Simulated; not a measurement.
**The substitutional impurity Pt_Li in LiF (Fm-3m) at charge 0**

How does the lattice of LiF (Fm-3m) respond to Pt_Li at charge 0, and which states lie at the filling edge? The model is a cell of 54 host atoms with 1 Li taken out and 1 Pt put in.

Method: plane-wave PAW DFT, PBEsol; relaxation and single points of a defect supercell.

## Step 1: The starting structure

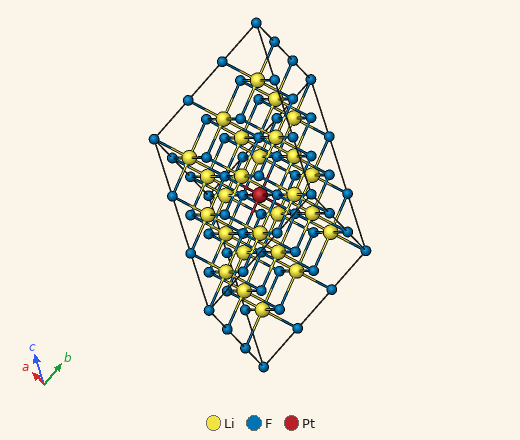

The cell as given, from a free direction (lithium yellow, fluorine blue, platinum red). Bonds to atoms that aren't drawn are left out. Some periodic images of atoms are drawn too.

The cell holds 54 atoms: 26 Li, 27 F and 1 Pt. Cell: a = 8.499 Å, b = 8.499 Å, c = 8.499 Å, α = 60.0°, β = 60.0°, γ = 60.0°. It derives from LiF (space group Fm-3m). Nearest the centre at fractional (0.667, 0.667, 0.333): Pt51 at 0.00 Å, F28 at 2.00 Å, F34 at 2.00 Å, F32 at 2.00 Å, F44 at 2.00 Å, F46 at 2.00 Å, F50 at 2.00 Å, Li13 at 2.83 Å.

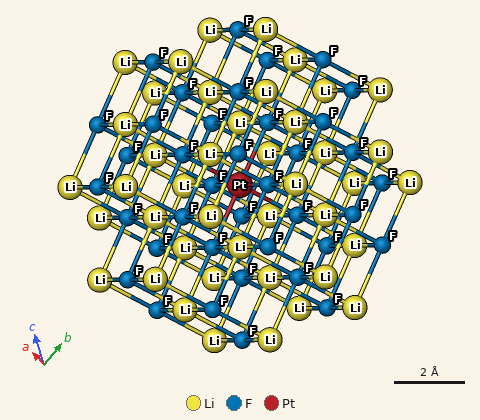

The atoms within 5 Å of the centre.

Screening for the image-charge correction: ε∞ = 2.09, ε0 = 9.46, from a response run on this crystal (DFPT, PBEsol) at that run's own cell.

The cell's shortest repeat is 8.5 Å.

The total moment is held at 1 μB.

## Step 2: Relaxing the atoms, PBEsol

Each atom starts 0.05 Å or so off its site in a random direction: a symmetric start keeps its symmetry, and would miss off-centre moves and Jahn–Teller distortions. Forces are taken at one point at (¼, ¼, ¼). The electron count is odd, so at least one spin is unpaired; this run locks the moment at 1 μB.

Input file q0_M1.relax/input.yaml:

```yaml
crystal:
  lattice:
    - [0.0, 6.00988155, 6.00988155]
    - [6.00988155, 0.0, 6.00988155]
    - [6.00988155, 6.00988155, 0.0]
  atoms:
    - { symbol: Li, position: [0.0, 0.0, 0.0] }
    - { symbol: F, position: [0.16666667, 0.16666667, 0.16666667] }
    - { symbol: Li, position: [0.0, 0.0, 0.33333333] }
    - { symbol: F, position: [0.16666667, 0.16666667, 0.5] }
    - { symbol: Li, position: [0.0, 0.0, 0.66666667] }
    - { symbol: F, position: [0.16666667, 0.16666667, 0.83333333] }
    - { symbol: Li, position: [0.0, 0.33333333, 0.0] }
    - { symbol: F, position: [0.16666667, 0.5, 0.16666667] }
    - { symbol: Li, position: [0.0, 0.33333333, 0.33333333] }
    - { symbol: F, position: [0.16666667, 0.5, 0.5] }
    - { symbol: Li, position: [0.0, 0.33333333, 0.66666667] }
    - { symbol: F, position: [0.16666667, 0.5, 0.83333333] }
    - { symbol: Li, position: [0.0, 0.66666667, 0.0] }
    - { symbol: F, position: [0.16666667, 0.83333333, 0.16666667] }
    - { symbol: Li, position: [0.0, 0.66666667, 0.33333333] }
    - { symbol: F, position: [0.16666667, 0.83333333, 0.5] }
    - { symbol: Li, position: [0.0, 0.66666667, 0.66666667] }
    - { symbol: F, position: [0.16666667, 0.83333333, 0.83333333] }
    - { symbol: Li, position: [0.33333333, 0.0, 0.0] }
    - { symbol: F, position: [0.5, 0.16666667, 0.16666667] }
    - { symbol: Li, position: [0.33333333, 0.0, 0.33333333] }
    - { symbol: F, position: [0.5, 0.16666667, 0.5] }
    - { symbol: Li, position: [0.33333333, 0.0, 0.66666667] }
    - { symbol: F, position: [0.5, 0.16666667, 0.83333333] }
    - { symbol: Li, position: [0.33333333, 0.33333333, 0.0] }
    - { symbol: F, position: [0.5, 0.5, 0.16666667] }
    - { symbol: Li, position: [0.33333333, 0.33333333, 0.33333333] }
    - { symbol: F, position: [0.5, 0.5, 0.5] }
    - { symbol: Li, position: [0.33333333, 0.33333333, 0.66666667] }
    - { symbol: F, position: [0.5, 0.5, 0.83333333] }
    - { symbol: Li, position: [0.33333333, 0.66666667, 0.0] }
    - { symbol: F, position: [0.5, 0.83333333, 0.16666667] }
    - { symbol: Li, position: [0.33333333, 0.66666667, 0.33333333] }
    - { symbol: F, position: [0.5, 0.83333333, 0.5] }
    - { symbol: Li, position: [0.33333333, 0.66666667, 0.66666667] }
    - { symbol: F, position: [0.5, 0.83333333, 0.83333333] }
    - { symbol: Li, position: [0.66666667, 0.0, 0.0] }
    - { symbol: F, position: [0.83333333, 0.16666667, 0.16666667] }
    - { symbol: Li, position: [0.66666667, 0.0, 0.33333333] }
    - { symbol: F, position: [0.83333333, 0.16666667, 0.5] }
    - { symbol: Li, position: [0.66666667, 0.0, 0.66666667] }
    - { symbol: F, position: [0.83333333, 0.16666667, 0.83333333] }
    - { symbol: Li, position: [0.66666667, 0.33333333, 0.0] }
    - { symbol: F, position: [0.83333333, 0.5, 0.16666667] }
    - { symbol: Li, position: [0.66666667, 0.33333333, 0.33333333] }
    - { symbol: F, position: [0.83333333, 0.5, 0.5] }
    - { symbol: Li, position: [0.66666667, 0.33333333, 0.66666667] }
    - { symbol: F, position: [0.83333333, 0.5, 0.83333333] }
    - { symbol: Li, position: [0.66666667, 0.66666667, 0.0] }
    - { symbol: F, position: [0.83333333, 0.83333333, 0.16666667] }
    - { symbol: Pt, position: [0.66666667, 0.66666667, 0.33333333] }
    - { symbol: F, position: [0.83333333, 0.83333333, 0.5] }
    - { symbol: Li, position: [0.66666667, 0.66666667, 0.66666667] }
    - { symbol: F, position: [0.83333333, 0.83333333, 0.83333333] }
  host:
    repeats: [3, 3, 3]
    atoms:
      - { symbol: Li, position: [0.0, 0.0, 0.0] }
      - { symbol: F, position: [0.5, 0.5, 0.5] }
basis:
  ecutwfc: 420
  xc_grid: 2
hamiltonian:
  xc: pbesol
  pseudopotentials: { kind: paw, paw: { folder: soft_1 }, xc_functional: pbe }
kpoints:
  mp_grid: { grid: [1, 1, 1], shift: [0.25, 0.25, 0.25] }
magnetization:
  spin_polarized: true
  initial_magnetization: 1
  spin_locking: { lock_magnetization: hard }
scf:
  occupations: { method: fixed }
  max_iter: 100
output:
  forces: true
  charged_corrections:
    epsilon: 2.09
    static_epsilon: 9.46
    defect_position: [0.666667, 0.666667, 0.333333]
relax:
  f_tol: 0.02
  max_steps: 80
  random_displacement: { amplitude: 0.05, seed: 7998 }
checkpoint:
  write: "../q0_M1.relax.run"
  compress: false
  write_wavefunctions: true
  write_every: 100000
```

On the command line:

```bash
$ dft run input.yaml --threads 4 --pin off --max-ram 7536MiB --backend cpu --events-out ev --progress --plain --runs-dir out
```

Numbers of over 12 decimals in the logs are rounded to 6 here.

The log of the run:

```text
[... repeated set-up lines and file paths are left out, and long positions are rounded to six places ...]
Engine: dft, aarch64-unknown-linux-gnu
Pseudopotentials: kind: paw
Pseudopotential: Li, paw, valence charge 3, recommended cutoff 420 eV (normal), soft_1/Li.paw
Pseudopotential: F, paw, valence charge 7, recommended cutoff 420 eV (normal), soft_1/F.paw
Pseudopotential: Pt, paw, valence charge 18, recommended cutoff 420 eV (normal), soft_1/Pt.paw
Functional definition: PBEsol
  exchange = pbesol_x
  correlation = pbesol_c
Crystal: 54 atoms, lattice volume = 434.138 Å³
Basis set: ecut = 420 eV, 8441 PW (Γ), exchange–correlation on 120×120×120 points (8 copies of the dense FFT grid, shifted against one another)
Bands: 197, of which v1, the nominal top of the filled ones, is band 143 counted from 1 (142 counted from 0)
Symmetry: 1 space group operations
k-points: 1
Non-local potential: Li, projectors of the file, l = 0: 3, l = 1: 2, l = 2: 1
Non-local potential: F, projectors of the file, l = 0: 2, l = 1: 2, l = 2: 1
Non-local potential: Pt, projectors of the file, l = 0: 3, l = 1: 2, l = 2: 2, l = 3: 1
PAW form: soft (Blöchl's): semilocal exchange-correlation on the pseudo side does not see the compensation charge
PAW frozen core: F, regenerated for the run's functional, and the local potential with it (the file was generated under x = pbe(κ = 0.804, μ = 0.219515), c = pbe(β = 0.066725))
PAW frozen core: Pt, regenerated for the run's functional, and the local potential with it (the file was generated under x = pbe(κ = 0.804, μ = 0.219515), c = pbe(β = 0.066725))
PAW one-centre angular grid: Li, 110 points (default); XC on 64 Gauss nodes
PAW one-centre angular grid: F, 110 points (default); XC on 64 Gauss nodes
PAW one-centre angular grid: Pt, 590 points (default); XC on 64 Gauss nodes
Initial density: superposition of atomic densities (chi_scale 0.1, normalization cell, long waves kept (reshape's long-wave potential 0.47 eV rms))
Starting moments: Σ|m| = 1 μB on 54 of 54 sites
Initial wavefunctions: pseudopotential atomic-orbital guess
Functional: x = pbesol(κ = 0.804, μ = 0.123457), c = pbesol(β = 0.046)
SCF iter   1: F=—  HF=-39351.662666 eV  |F-HF|=—  |Δ(HF+E_count)|=         —  Δρ=4.76e-2 (↑4.76e-2 ↓4.61e-2)  dr2=3.55e1  dr2_m=4.20e-1  M=1.000 μB ∫|m|=1.040 μB  β_m=0.30  ethr=3.10e-3  ⟨swp⟩=5.0  Hψ=1182  notcnv=0  defer=92
preconditioner: auto → Resta (q_TF=auto, 2.543 Å⁻¹)  ε∞=2.9  [insulator: Δε(μ)=0.133 eV  Ē_g=19.265 eV  n_scr=112 (ndim 8)  ℏωp=26.7 eV  f_vac=0.000  ε∞_Penn≈2.9]
spin=Collinear: Resta preconditioning applied to the charge; magnetization (m = ρ↑ − ρ↓) channel mixes plain (no charge-response kernel on spin).
SCF iter   2: F=—  HF=-39345.563322 eV  |F-HF|=—  |Δ(HF+E_count)|=    6.10e0  Δρ=2.70e-2 (↑2.70e-2 ↓2.57e-2)  dr2=9.17e0  dr2_m=3.13e-1  M=1.000 μB ∫|m|=1.048 μB  β_m=0.44  ethr=3.10e-3  ⟨swp⟩=2.5  Hψ=704  notcnv=0  defer=101
SCF iter   3: F=—  HF=-39345.464059 eV  |F-HF|=—  |Δ(HF+E_count)|=   9.93e-2  Δρ=2.33e-2 (↑9.59e-3 ↓2.33e-2)  dr2=1.86e0  dr2_m=4.37e-1  M=1.000 μB ∫|m|=1.054 μB  β_m=0.50  ethr=3.10e-3  ⟨swp⟩=2.5  Hψ=701  notcnv=0  defer=104
SCF iter   4: F=—  HF=-39345.707182 eV  |F-HF|=—  |Δ(HF+E_count)|=   2.43e-1  Δρ=1.65e-2 (↑6.26e-3 ↓1.65e-2)  dr2=1.02e0  dr2_m=2.00e-1  M=1.000 μB ∫|m|=1.062 μB  β_m=0.45  ethr=6.54e-4  ⟨swp⟩=2.0  Hψ=560  notcnv=0  defer=105
SCF iter   5: F=—  HF=-39345.678204 eV  |F-HF|=—  |Δ(HF+E_count)|=   2.90e-2  Δρ=1.21e-2 (↑2.73e-3 ↓1.21e-2)  dr2=3.57e-1  dr2_m=1.36e-1  M=1.000 μB ∫|m|=1.063 μB  β_m=0.50  ethr=3.57e-4  ⟨swp⟩=2.0  Hψ=414  notcnv=0  defer=105
SCF iter   6: F=—  HF=-39345.675314 eV  |F-HF|=—  |Δ(HF+E_count)|=   2.89e-3  Δρ=9.35e-3 (↑1.05e-3 ↓9.35e-3)  dr2=1.78e-1  dr2_m=8.51e-2  M=1.000 μB ∫|m|=1.075 μB  β_m=0.74  ethr=1.25e-4  ⟨swp⟩=2.0  Hψ=445  notcnv=0  defer=105
SCF iter   7: F=—  HF=-39345.673796 eV  |F-HF|=—  |Δ(HF+E_count)|=   1.52e-3  Δρ=1.04e-2 (↑3.43e-4 ↓1.04e-2)  dr2=1.92e-1  dr2_m=1.06e-1  M=1.000 μB ∫|m|=1.052 μB  β_m=0.51  ethr=6.25e-5  ⟨swp⟩=2.0  Hψ=446  notcnv=0  defer=105
SCF iter   8: F=—  HF=-39345.673846 eV  |F-HF|=—  |Δ(HF+E_count)|=   5.02e-5  Δρ=1.15e-2 (↑3.84e-4 ↓1.15e-2)  dr2=2.46e-1  dr2_m=1.30e-1  M=1.000 μB ∫|m|=1.052 μB  β_m=0.76  ethr=6.25e-5  ⟨swp⟩=1.0  Hψ=410  notcnv=0  defer=96
SCF iter   9: F=—  HF=-39345.678884 eV  |F-HF|=—  |Δ(HF+E_count)|=   5.04e-3  Δρ=9.23e-3 (↑3.35e-4 ↓9.23e-3)  dr2=1.57e-1  dr2_m=8.42e-2  M=1.000 μB ∫|m|=1.080 μB  β_m=0.54  ethr=6.25e-5  ⟨swp⟩=2.0  Hψ=446  notcnv=0  defer=101
SCF iter  10: F=—  HF=-39345.672512 eV  |F-HF|=—  |Δ(HF+E_count)|=   6.37e-3  Δρ=7.12e-3 (↑1.07e-4 ↓7.12e-3)  dr2=9.48e-2  dr2_m=4.99e-2  M=1.000 μB ∫|m|=1.083 μB  β_m=0.72  ethr=5.50e-5  ⟨swp⟩=2.0  Hψ=301  notcnv=0  defer=96
SCF iter  11: F=—  HF=-39345.668779 eV  |F-HF|=—  |Δ(HF+E_count)|=   3.73e-3  Δρ=9.30e-3 (↑1.09e-4 ↓9.30e-3)  dr2=1.52e-1  dr2_m=8.59e-2  M=1.000 μB ∫|m|=1.053 μB  β_m=0.74  ethr=3.32e-5  ⟨swp⟩=2.0  Hψ=445  notcnv=0  defer=97
SCF iter  12: F=—  HF=-39345.667498 eV  |F-HF|=—  |Δ(HF+E_count)|=   1.28e-3  Δρ=3.61e-3 (↑1.52e-4 ↓3.61e-3)  dr2=2.41e-2  dr2_m=1.29e-2  M=1.000 μB ∫|m|=1.074 μB  β_m=0.73  ethr=3.32e-5  ⟨swp⟩=2.0  Hψ=301  notcnv=0  defer=96
SCF iter  13: F=—  HF=-39345.667773 eV  |F-HF|=—  |Δ(HF+E_count)|=   2.75e-4  Δρ=7.18e-3 (↑2.91e-4 ↓7.18e-3)  dr2=9.39e-2  dr2_m=5.10e-2  M=1.000 μB ∫|m|=1.098 μB  β_m=0.55  ethr=8.46e-6  ⟨swp⟩=2.0  Hψ=443  notcnv=0  defer=96  recentre
SCF iter  14: F=—  HF=-39345.667345 eV  |F-HF|=—  |Δ(HF+E_count)|=   4.28e-4  Δρ=3.93e-3 (↑3.67e-5 ↓3.93e-3)  dr2=2.83e-2  dr2_m=1.54e-2  M=1.000 μB ∫|m|=1.078 μB  β_m=0.42  ethr=8.46e-6  ⟨swp⟩=2.0  Hψ=495  notcnv=0  defer=96
SCF iter  15: F=—  HF=-39345.666551 eV  |F-HF|=—  |Δ(HF+E_count)|=   7.93e-4  Δρ=3.39e-3 (↑3.78e-5 ↓3.39e-3)  dr2=1.91e-2  dr2_m=1.15e-2  M=1.000 μB ∫|m|=1.058 μB  β_m=0.30  ethr=8.46e-6  ⟨swp⟩=1.5  Hψ=359  notcnv=0  defer=96
SCF iter  16: F=-39345.296814 eV  HF=-39345.670416 eV  |F-HF|=3.74e-1  |Δ(HF+E_count)|=   3.86e-3  Δρ=2.06e-2 (↑5.31e-5 ↓2.06e-2)  dr2=7.77e-1  dr2_m=4.21e-1  M=1.000 μB ∫|m|=1.054 μB  β_m=0.28  ethr=6.71e-6  ⟨swp⟩=2.0  Hψ=443  notcnv=0  defer=96  recentre
SCF iter  17: F=-39345.653743 eV  HF=-39345.667418 eV  |F-HF|=1.37e-2  |Δ(HF+E_count)|=   3.00e-3  Δρ=3.89e-3 (↑1.42e-5 ↓3.89e-3)  dr2=2.76e-2  dr2_m=1.50e-2  M=1.000 μB ∫|m|=1.081 μB  β_m=0.06  ethr=6.71e-6  ⟨swp⟩=2.0  Hψ=443  notcnv=0  defer=96
[...]
at 4 of the mixer's solves, the last at iteration 23, it left a direction of its history that read negative out of its fit and stepped the other way along it
SCF 1 converged in 34 iterations: F = -39345.666752 eV  dr2 = 1.18e-7
  greatest PAW one-centre occupation: 1.001 electrons in one spin orbital (limit 2), on the Pt atom at site 50 (counted from 0), in its partial waves of l = 1
relax step   1: F+E_penalty+E_count = -39345.66675188 eV  Δ(F+E_penalty+E_count) = +0.000e0 eV  max|allowed force component| = 6.193e0 eV/Å  Δτ_max = 0.0000 Å  (34 SCF iters, dr2 threshold 1.00e-5 eV, accepted)
[... the SCF cycles and remarks between the steps are left out from here to the last step ...]
relax step   2: F+E_penalty+E_count = -39349.07997434 eV  Δ(F+E_penalty+E_count) = -3.413e0 eV  max|allowed force component| = 1.955e0 eV/Å  Δτ_max = 0.1985 Å  (8 SCF iters, dr2 threshold 1.00e-4 eV, accepted)
relax step   3: F+E_penalty+E_count = -39349.72608210 eV  Δ(F+E_penalty+E_count) = -6.461e-1 eV  max|allowed force component| = 2.063e-1 eV/Å  Δτ_max = 0.2000 Å  (6 SCF iters, dr2 threshold 1.00e-4 eV, accepted)
relax step   4: F+E_penalty+E_count = -39349.80337701 eV  Δ(F+E_penalty+E_count) = -7.729e-2 eV  max|allowed force component| = 2.770e-1 eV/Å  Δτ_max = 0.0571 Å  (6 SCF iters, dr2 threshold 2.66e-6 eV, accepted)
relax step   5: F+E_penalty+E_count = -39349.79851219 eV  Δ(F+E_penalty+E_count) = +4.865e-3 eV  max|allowed force component| = 2.375e-1 eV/Å  Δτ_max = 0.1162 Å  (6 SCF iters, dr2 threshold 4.79e-6 eV, rejected (line search))
relax step   6: F+E_penalty+E_count = -39349.83333947 eV  Δ(F+E_penalty+E_count) = -2.996e-2 eV  max|allowed force component| = 1.709e-1 eV/Å  Δτ_max = 0.0581 Å  (8 SCF iters, accepted)
relax step   7: F+E_penalty+E_count = -39349.83919239 eV  Δ(F+E_penalty+E_count) = -5.853e-3 eV  max|allowed force component| = 4.311e-2 eV/Å  Δτ_max = 0.0263 Å  (5 SCF iters, dr2 threshold 1.11e-5 eV, accepted)
SCF iter   1: F=—  HF=-39349.839094 eV  |F-HF|=—  |Δ(HF+E_count)|=         —  Δρ=4.77e-4 (↑4.14e-4 ↓4.77e-4)  dr2=1.28e-3  dr2_m=8.01e-5  M=1.000 μB ∫|m|=1.131 μB  β_m=0.30  ethr=9.57e-6  ⟨swp⟩=4.5  Hψ=713  notcnv=0  defer=105
SCF iter   2: F=—  HF=-39349.839122 eV  |F-HF|=—  |Δ(HF+E_count)|=   2.84e-5  Δρ=3.27e-4 (↑2.77e-4 ↓3.27e-4)  dr2=5.32e-4  dr2_m=3.87e-5  M=1.000 μB ∫|m|=1.131 μB  β_m=0.55  ethr=4.49e-7  ⟨swp⟩=2.0  Hψ=418  notcnv=0  defer=105
SCF iter   3: F=—  HF=-39349.839240 eV  |F-HF|=—  |Δ(HF+E_count)|=   1.18e-4  Δρ=7.23e-5 (↑6.37e-5 ↓7.23e-5)  dr2=4.23e-5  dr2_m=2.59e-6  M=1.000 μB ∫|m|=1.131 μB  β_m=0.58  ethr=1.87e-7  ⟨swp⟩=2.0  Hψ=584  notcnv=0  defer=94
SCF iter   4: F=—  HF=-39349.839872 eV  |F-HF|=—  |Δ(HF+E_count)|=   6.31e-4  Δρ=2.29e-5 (↑1.44e-5 ↓2.29e-5)  dr2=3.54e-6  dr2_m=2.60e-7  M=1.000 μB ∫|m|=1.131 μB  β_m=0.68  ethr=1.48e-8  ⟨swp⟩=2.0  Hψ=496  notcnv=0  defer=94
SCF iter   5: F=—  HF=-39349.839872 eV  |F-HF|=—  |Δ(HF+E_count)|=   1.66e-7  Δρ=5.90e-6 (↑5.81e-6 ↓5.90e-6)  dr2=4.03e-7  dr2_m=7.28e-9  M=1.000 μB ∫|m|=1.131 μB  β_m=0.68  ethr=1.24e-9  ⟨swp⟩=2.0  Hψ=584  notcnv=0  defer=94
SCF iter   6: F=-39349.839872 eV  HF=-39349.839872 eV  |F-HF|=9.70e-9  |Δ(HF+E_count)|=   2.84e-8  Δρ=2.40e-6 (↑2.16e-6 ↓2.40e-6)  dr2=5.15e-8  dr2_m=9.77e-10  M=1.000 μB ∫|m|=1.131 μB  ethr=3.51e-11  ⟨swp⟩=3.0  Hψ=972  notcnv=0
SCF 8 converged in 6 iterations: F = -39349.839872 eV  dr2 = 5.15e-8
relax step   8: F+E_penalty+E_count = -39349.83987175 eV  Δ(F+E_penalty+E_count) = -6.794e-4 eV  max|allowed force component| = 9.143e-3 eV/Å  Δτ_max = 0.0090 Å  (6 SCF iters, accepted)
NSCF: frozen V_eff on 1 k-points
the band table was solved once a step of the walk had ended and its energy, with any forces and stress, was formed, with the checks that follow a solve (1873 applications of the Hamiltonian). They found nothing against the state; [...]
SCF converged after 6 iterations
Stability checked in part: among states of this total moment the steps that led to this state did not find it unstable. No probe was made; neither looks for a lower state of another moment (fixed_total_moment; see scf.lower_state_search)
Magnetization: 1.0000 μB (143.0000 up, 142.0000 down)
Absolute magnetization: 1.1322 μB (∫|ρ↑−ρ↓|, with the PAW one-centre terms)
Spin contamination: 0.0068 ħ² per cell (⟨S²⟩ above its minimum at these occupations)
Per-site moments (μB) at R_I (Å): [(0.00133214, 0.766946), (0.000336265, 0.804949), (-9.663638422400566e-6, 0.823747), [... 51 left out ...]
Free energy (F): -39349.839872 eV
Harris-Foulkes:  -39349.839872 eV  (|F-HF|=9.70e-9)
Internal energy: -39349.839872 eV  (E = F + TS)
E sigma→0 (E₀):  -39349.839872 eV
Fermi energy:    6.353190 (↑ 6.187495, ↓ 6.353190) eV
--- Per-component energies (eV) ---
  E_band       = -3281.429269
  E_kinetic    = 6419.774588
  E_local      = -19669.356291  (includes V_loc(G=0)·N_el)
  E_nonlocal   = 2073.572744
  E_hartree    = 6933.898212
  E_xc         = -2540.151277
  E_vxc        = -3254.088848  (∫ρ·V_xc dr)
  E_paw        = -15290.452887  (= ΣΔE_a)
  E_vpaw       = -2719.154377  (= ΣTr[D̂ρ^β])
  E_aug_tail   = 0.027157  (compensation charges beyond the density's cutoff)
  E_ewald      = -17278.585101
  E_core_change = 1.432983  (= ΣΔE_core)
  E_smearing   = -0.000000  (= −TS)
  E_closure    = 0.000000  (closes the sum)
  Σ components = -39349.839872   (vs F -39349.839872, Δ=0.00e0)
--- Forces (eV/Å), atoms counted from 1 ---
  atom   1  Li     0.00032183    -0.00110815     0.00275377
  atom   2  F      0.00115619    -0.00244655    -0.00010662
  [... 25 atoms left out ...]
  atom  28  F     -0.00016539     0.00914381    -0.00430171
  [... 3 atoms left out ...]
  atom  32  F      0.00741014     0.00247927     0.00858740
  [... 1 atom left out ...]
  atom  34  F     -0.00024128    -0.00499161     0.00109942
  atom  35  Li     0.00033928    -0.00022947    -0.00165088
  [... 8 atoms left out ...]
  atom  44  F      0.00270282     0.00862660     0.00011231
  [... 1 atom left out ...]
  atom  46  F     -0.00850204    -0.00354583    -0.00868609
  atom  47  Li     0.00026549     0.00248923     0.00248820
  [... 2 atoms left out ...]
  atom  50  F     -0.00066854    -0.00561504     0.00367553
  atom  51  Pt    -0.00126228    -0.00317947    -0.00032338
  [... 1 atom left out ...]
  atom  53  Li    -0.00085521    -0.00184701    -0.00000334
  [... 1 atom left out ...]
  max |Σ_I F_I| component: 8.11e-5 eV/Å
--- Band table (eV) ---
  k-point 0 ↑: bands = ["-91.0014", "-45.6506", "-45.6462", "-44.6494", [... 189 left out ...] "19.2270", "19.4230", "19.4266", "19.5257"]
  k-point 0 ↓: bands = ["-90.5472", "-44.9390", "-44.9341", "-44.4159", [... 189 left out ...] "19.2267", "19.4308", "19.4315", "19.5300"]
--- Relaxed structure (8 steps of the walk, 7 accepted, 0 SCFs on fresh bases) ---
  F+E_penalty+E_count = -39349.83987175 eV   max|allowed force component| = 9.143e-3 eV/Å
  atoms:
    - { symbol: Li, position: [0.000773, 0.000277, -0.000342] }
    - { symbol: F, position: [0.158618, 0.174717, 0.166358] }
    [... 25 atoms left out ...]
    - { symbol: F, position: [0.487235, 0.487796, 0.511641] }
    [... 3 atoms left out ...]
    - { symbol: F, position: [0.461386, 0.870649, 0.128140] }
    [... 1 atom left out ...]
    - { symbol: F, position: [0.488405, 0.845358, 0.513304] }
    - { symbol: Li, position: [0.327568, 0.666550, 0.672848] }
    [... 8 atoms left out ...]
    - { symbol: F, position: [0.845317, 0.487502, 0.153592] }
    [... 1 atom left out ...]
    - { symbol: F, position: [0.872405, 0.462252, 0.538992] }
    - { symbol: Li, position: [0.677792, 0.329196, 0.670908] }
    [... 2 atoms left out ...]
    - { symbol: F, position: [0.846488, 0.845197, 0.155267] }
    - { symbol: Pt, position: [0.666997, 0.666365, 0.333504] }
    [... 1 atom left out ...]
    - { symbol: Li, position: [0.677697, 0.655922, 0.670984] }
    [... 1 atom left out ...]
```

Wall time 71 s (4 threads of Arm Neoverse V1, shared host); peak memory 1.3 GiB; 4.6 min of CPU time.

[end of part 1 of 2]

[Logs are printed without paths, hosts, clocks, repeated set-up lines and the standing remarks that a program may print on its own settings, such as how far it seeks lower states.]

[Hosts, paths, dates, database ids (printed as entryN), source tags and the programs' standing remarks are cut or masked in the printed files.]

[A defect's name tells the site on which it was built; relaxed atoms can leave that site.]

[For some hosts the program warned that the k-mesh of the response run may be too coarse for force constants and the static dielectric constant; such warnings are not shown here.]
